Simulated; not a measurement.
# K on the Li site in LiF: how the atoms around it move

K on the Li site in LiF, a crystal with space group Fm3̄m: neutral, in a supercell of 54 atoms. The atoms were relaxed with PBEsol.

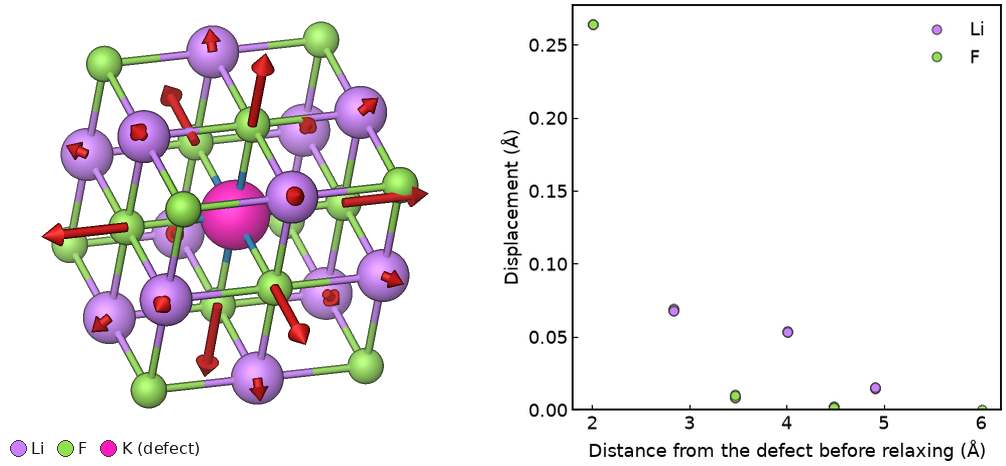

Left: the surroundings of the defect before relaxing, with arrows 6 times as long as the displacements. Right: how far each other atom moves.

The nearest neighbours of the K atom are six F. Their distance from it grows from 2.00 to 2.27 Å on average. The largest displacement of another atom is 0.26 Å; beyond 4.2 Å, half the shortest distance between a defect and its periodic image, no atom moves by more than 0.02 Å.

Run time: 20 s on 4 threads of Arm Neoverse V1, shared host (relaxation of atoms, PBEsol, KLi26F27, 54 atoms, k-mesh 1×1×1, cutoff 420 eV).
